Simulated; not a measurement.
# How the atoms sit in Ba

Ba (space group Pm3̄m, No. 221), a = 3.717 Å. Cell and atoms were relaxed with LDA.

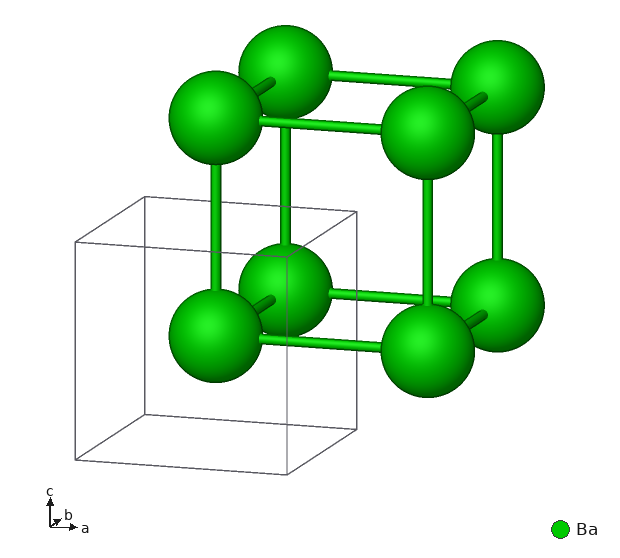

Thin lines mark the conventional cell.

Each Ba has six Ba neighbours, 3.72 Å away, at the corners of a regular octahedron.

With 1 formula unit in a cell of 51.3 Å³ the density is 4.44 g/cm³. Ba normally takes another structure (Im3̄m).

Cost of the run (cell relaxation, LDA, Ba, 1 atom, k-mesh 10×10×10, cutoff 420 eV): 9.8 s of wall time on 4 threads of Arm Neoverse V1, shared host.
